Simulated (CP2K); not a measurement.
**C4H9Cl (2-chloro-2-methylpropane), step by step**

Aim: a geometry optimisation (GFN2-xTB), then the harmonic vibrations of C4H9Cl (2-chloro-2-methylpropane). 

Program for the calculation: CP2K 2026.2.

**Experimental background.**

NIST CCCBDB quotes, for the gas: dipole moment 2.13 D.

The session ends by setting its results against them.

## (1) The structure to begin with

The species is C4H9Cl (14 atoms), typed as a singlet with charge 0. As SMILES, `CC(C)(C)Cl`. The coordinates come from a GFN2-xTB relaxation. The run starts from this shape.

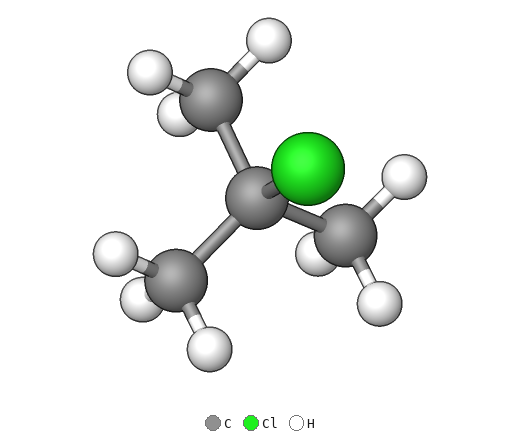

The structure, seen from a chosen angle (carbon grey, chlorine green, hydrogen white).

## (2) A structure relaxation at GFN2-xTB (run 1)

The input, gas.inp:

```
&FORCE_EVAL
  METHOD Quickstep
  &DFT
    CHARGE 0
    MULTIPLICITY 1
    &QS
      METHOD XTB
      EPS_DEFAULT 1.0E-10
      &XTB
        GFN_TYPE TBLITE
        &TBLITE
          METHOD GFN2
        &END
        CHECK_ATOMIC_CHARGES F
      &END
    &END
    &POISSON
      PERIODIC NONE
      POISSON_SOLVER ANALYTIC
    &END
    &SCF
      SCF_GUESS ATOMIC
      EPS_SCF 1.0E-07
      MAX_SCF 150
      ADDED_MOS 2
      &DIAGONALIZATION
        ALGORITHM STANDARD
      &END
      &MIXING
        METHOD DIRECT_P_MIXING
        ALPHA 0.4
      &END
      &SMEAR ON
        METHOD FERMI_DIRAC
        ELECTRONIC_TEMPERATURE [K] 300
      &END
    &END
    &PRINT
      &MOMENTS
        PERIODIC F
        REFERENCE COM
        MAX_MOMENT 1
      &END
      &MULLIKEN OFF
      &END
      &HIRSHFELD OFF
      &END
    &END
  &END
  &SUBSYS
    &CELL
      ABC [angstrom] 11.9 11.6 11.8
      PERIODIC NONE
    &END
    &COORD
      SCALED T
      C    0.38419916   0.54881078   0.52986483
      C    0.50610336   0.52489784   0.49873347
      C    0.57760672   0.50345043   0.60359449
      C    0.51576555   0.42611422   0.41445212
      Cl   0.56037479   0.65305043   0.43010975
      H    0.37843782   0.62210819   0.58700212
      H    0.33498824   0.56754957   0.45446653
      H    0.34846555   0.47362716   0.57169873
      H    0.57313613   0.57654957   0.66110127
      H    0.66501176   0.49000905   0.58023178
      H    0.54734454   0.42709698   0.64764110
      H    0.48501008   0.34694957   0.45298432
      H    0.60287227   0.41351422   0.38933771
      H    0.46636723   0.44386250   0.33889873
    &END
  &END
&END

&MOTION
  &GEO_OPT
    OPTIMIZER BFGS
    MAX_ITER 100
    MAX_FORCE 1.0E-04
    RMS_FORCE 6.7E-05
  &END
  &PRINT
    &TRAJECTORY
      &EACH
        GEO_OPT 1
      &END
    &END
    &FORCES ON
      &EACH
        GEO_OPT 1
      &END
    &END
    &RESTART OFF
    &END
    &RESTART_HISTORY OFF
    &END
  &END
&END

&GLOBAL
  PROJECT gas
  RUN_TYPE GEO_OPT
  PRINT_LEVEL LOW
&END
```

Started as:

```
$ OMP_NUM_THREADS=1 cp2k.psmp -i gas.inp > gas.out 2>&1
```

Log (excerpt; [...] marks lines left out):

```text
CP2K| version string:                                       CP2K version 2026.2
[...]
 GLOBAL| Method name                                                        CP2K
[...]
 GLOBAL| Run type                                                        GEO_OPT
[...]
  Fermi energy:                                                -0.18627492088788
[...]
 TB_DIPOLE| Moment [Debye]         -0.90188342      -2.07869469       1.13405499
 TB_DIPOLE| Derivative [a.u.]       0.00000000       0.00000000       0.00000000
 ENERGY| Total FORCE_EVAL ( QS ) energy [hartree]            -17.718108409363971
[...]
```

Wall time 0.58 s (1 thread of Arm Neoverse N1, shared host); peak memory 0.14 GiB.

The path in brief:

| step | energy from the first frame kept (eV) | largest force (eV/Å) |
| --- | --- | --- |
| 1 | 0.0000 | 0.0109 |
| 2 | 0.0000 | 0.0043 |
| 3 | 0.0000 | 0.0043 |

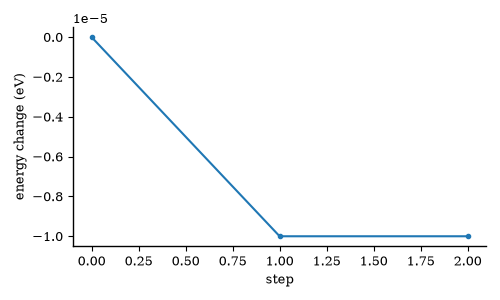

Energy along the run.

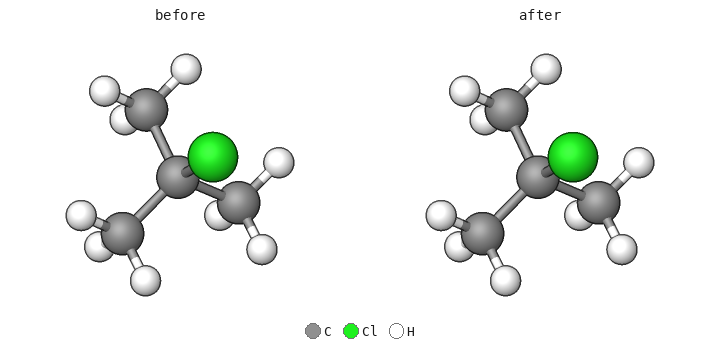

Before and after, at one scale.

After the run. Bond lengths: C1–C2 1.522 Å, C2–C3 1.522 Å, C2–C4 1.522 Å, C2–Cl5 1.812 Å, C1–H6 1.087 Å, C1–H7 1.087 Å, C1–H8 1.088 Å, C3–H9 1.087 Å, C3–H10 1.087 Å, C3–H11 1.088 Å, C4–H12 1.088 Å, C4–H13 1.087 Å, C4–H14 1.087 Å. Some angles: C1–C2–C3 111.5°, C1–C2–C4 111.5°, C1–C2–Cl5 107.4°, C3–C2–C4 111.5°, C3–C2–Cl5 107.4°, C4–C2–Cl5 107.3°, C2–C1–H6 110.6°, C2–C1–H7 110.6°, C2–C1–H8 109.7°, C2–C3–H9 110.6°.

## (3) Vibrational wavenumbers at GFN2-xTB (run 2)

The input, run.py:

```python
import numpy as np
from ase import Atoms
from ase.calculators.cp2k import CP2K
from ase.vibrations import Vibrations
from ase.thermochemistry import IdealGasThermo

atoms = Atoms(['C', 'C', 'C', 'C', 'Cl', 'H', 'H', 'H', 'H', 'H', 'H', 'H', 'H', 'H'],
              positions=[(4.572310, 6.365888, 6.252653),
                         (6.022707, 6.088883, 5.885331),
                         (6.873481, 5.840373, 7.122229),
                         (6.137908, 4.943399, 4.890350),
                         (6.668310, 7.575428, 5.074748),
                         (4.503746, 7.215972, 6.927202),
                         (3.986635, 6.583122, 5.362570),
                         (4.146668, 5.494118, 6.745746),
                         (6.819592, 6.688135, 7.800975),
                         (7.913556, 5.683755, 6.846455),
                         (6.513510, 4.954387, 7.641759),
                         (5.771311, 4.025337, 5.345604),
                         (7.173751, 4.795857, 4.594687),
                         (5.550147, 5.149396, 3.999070)])
atoms.set_cell([11.9, 11.6, 11.8])
atoms.center()
cp2k_input = """
&FORCE_EVAL
 METHOD QUICKSTEP
 &DFT
  CHARGE 0
  MULTIPLICITY 1
  ! Quickstep
  &QS
   METHOD XTB
   EPS_DEFAULT 1.0E-10
   &XTB
    GFN_TYPE TBLITE
    &TBLITE
     METHOD GFN2
    &END TBLITE
    CHECK_ATOMIC_CHARGES F
   &END XTB
  &END QS
  &POISSON
   PERIODIC NONE
   POISSON_SOLVER ANALYTIC
  &END POISSON
  &SCF
   SCF_GUESS ATOMIC
   EPS_SCF 1.0E-08
   MAX_SCF 150
   ADDED_MOS 2
   &DIAGONALIZATION
    ALGORITHM STANDARD
   &END DIAGONALIZATION
   &MIXING
    METHOD DIRECT_P_MIXING
    ALPHA 0.4
   &END MIXING
   &SMEAR ON
    METHOD FERMI_DIRAC
    ELECTRONIC_TEMPERATURE [K] 300
   &END SMEAR
  &END SCF
  ! extra output
  &PRINT
   &MOMENTS
    PERIODIC F
    REFERENCE COM
    MAX_MOMENT 1
   &END MOMENTS
   &MULLIKEN OFF
   &END MULLIKEN
   &HIRSHFELD OFF
   &END HIRSHFELD
  &END PRINT
 &END DFT
 ! atoms, cell and kinds
 &SUBSYS
 &END SUBSYS
&END FORCE_EVAL
"""
calc = CP2K(command="cp2k.psmp -s", label="mol", inp=cp2k_input, basis_set=None, basis_set_file=None, potential_file=None, pseudo_potential=None, xc=None, cutoff=None, max_scf=None, charge=None, uks=False,
            force_eval_method=None, print_level="LOW", poisson_solver=None, stress_tensor=False)
atoms.calc = calc
energy = atoms.get_potential_energy()
print(f"energy {energy:.6f} eV")
vib = Vibrations(atoms, delta=0.01)
vib.run()
vib.summary()
modes = vib.get_energies()[-36:]
thermo = IdealGasThermo(vib_energies=modes, potentialenergy=energy, atoms=atoms, geometry="nonlinear", symmetrynumber=3, spin=0, ignore_imag_modes=True)
thermo.get_gibbs_energy(temperature=298.15, pressure=101325.0)
```

Started as:

```
$ OMP_NUM_THREADS=1 python run.py
```

Log:

```text
energy -482.134249 eV
---------------------
  #    meV     cm^-1
---------------------
  0    0.8i      6.8i
  1    0.7i      5.4i
  2    0.2i      1.5i
  3    0.0       0.0
  4    0.0       0.3
  5    0.1       0.9
  6   22.6     182.0
  7   29.2     235.3
  8   29.3     236.0
  9   35.0     282.0
 10   35.0     282.4
 11   43.6     351.6
 12   49.4     398.8
 13   49.5     399.1
 14   73.3     591.5
 15  104.7     844.8
 16  118.9     959.3
 17  119.0     959.5
 18  120.4     971.0
 19  128.3    1035.0
 20  128.3    1035.1
 21  145.0    1169.3
 22  154.4    1245.3
 23  154.4    1245.5
 24  173.7    1400.7
 25  173.7    1400.8
 26  176.1    1420.7
 27  182.3    1470.5
 28  183.9    1483.6
 29  184.0    1483.9
 30  184.3    1486.6
 31  184.3    1486.8
 32  186.3    1502.7
 33  374.6    3021.6
 34  374.7    3022.1
 35  375.6    3029.6
 36  376.4    3036.2
 37  377.1    3041.6
 38  377.1    3041.9
 39  377.3    3043.5
 40  377.5    3044.6
 41  377.5    3045.1
---------------------
Zero-point energy: 3.279 eV
Enthalpy components at T = 298.15 K:
===============================
Enthalpy components at T = 298.15 K:
===============================
E_pot               -482.134 eV
E_ZPE                  3.279 eV
Cv_trans (0->T)        0.039 eV
Cv_rot (0->T)          0.039 eV
Cv_vib (0->T)          0.109 eV
-------------------------------
U                   -478.670 eV
===============================
(C_v -> C_p)           0.026 eV
-------------------------------
H                   -478.644 eV
===============================

Entropy components at T = 298.15 K and P = 101325.0 Pa:
=================================================
{"":15s}{"S":13s}     {"T*S:13s}
S_trans (1 bar)    0.0017135 eV/K        0.511 eV
S_rot              0.0010521 eV/K        0.314 eV
S_elec             0.0000000 eV/K        0.000 eV
S_vib              0.0005845 eV/K        0.174 eV
S (1 bar -> P)    -0.0000011 eV/K       -0.000 eV
-------------------------------------------------
S                  0.0033489 eV/K        0.998 eV
=================================================

Free energy components at T = 298.15 K and P = 101325.0 Pa:
=======================
    H       -478.644 eV
 -T*S         -0.998 eV
-----------------------
    G       -479.643 eV
=======================
```

mol.out (excerpt; [...] marks lines left out):

```text
CP2K| version string:                                       CP2K version 2026.2
[...]
 GLOBAL| Method name                                                        CP2K
[...]
 GLOBAL| Run type                                                   ENERGY_FORCE
[...]
 *** WARNING in qs_kind_types.F:2330 :: Information provided in the input ***
 *** file regarding BASIS for KIND <C> will be ignored!                   ***
 *** WARNING in qs_kind_types.F:2330 :: Information provided in the input ***
 *** file regarding BASIS for KIND <Cl> will be ignored!                  ***
 *** WARNING in qs_kind_types.F:2330 :: Information provided in the input ***
 *** file regarding BASIS for KIND <H> will be ignored!                   ***
[...]
  *** SCF run converged in    14 steps ***
[...]
  Fermi energy:                                                -0.18735581387030
[...]
 TB_DIPOLE| Moment [Debye]         -0.92978019      -2.08371763       1.13678530
 TB_DIPOLE| Derivative [a.u.]       0.00000000       0.00000000       0.00000000
 ENERGY| Total FORCE_EVAL ( QS ) energy [hartree]            -17.718027899485048
[...]
 Number of electrons:                                                         32
[...]
```

It took 8.1 s on 1 thread of Arm Neoverse N1, shared host; peak memory 0.14 GiB.

## (4) What came out

| quantity | value |
| --- | --- |
| run 1, GFN2-xTB: total energy at the end | -17.71811 Eh |
| run 1, GFN2-xTB: dipole moment (from atomic charges alone) | 2.53 D |
| run 2, GFN2-xTB: lowest harmonic wavenumber | 182 cm⁻¹ |
| run 2, GFN2-xTB: highest harmonic wavenumber | 3045 cm⁻¹ |
| run 2, GFN2-xTB: zero-point energy | 316.4 kJ/mol |
| run 2, GFN2-xTB: ideal-gas entropy at 298.15 K (symmetry number 3 as used) | 77.2 cal/(mol K) |

**Reading.** The optimisation (run 1, GFN2-xTB) took 2 steps and changed the energy by -0.000 eV. The measured dipole moment is 2.13 D (NIST CCCBDB); the computed value is 0.40 D (19 %) too high. All 36 modes are real, so the shape is a minimum at this level.
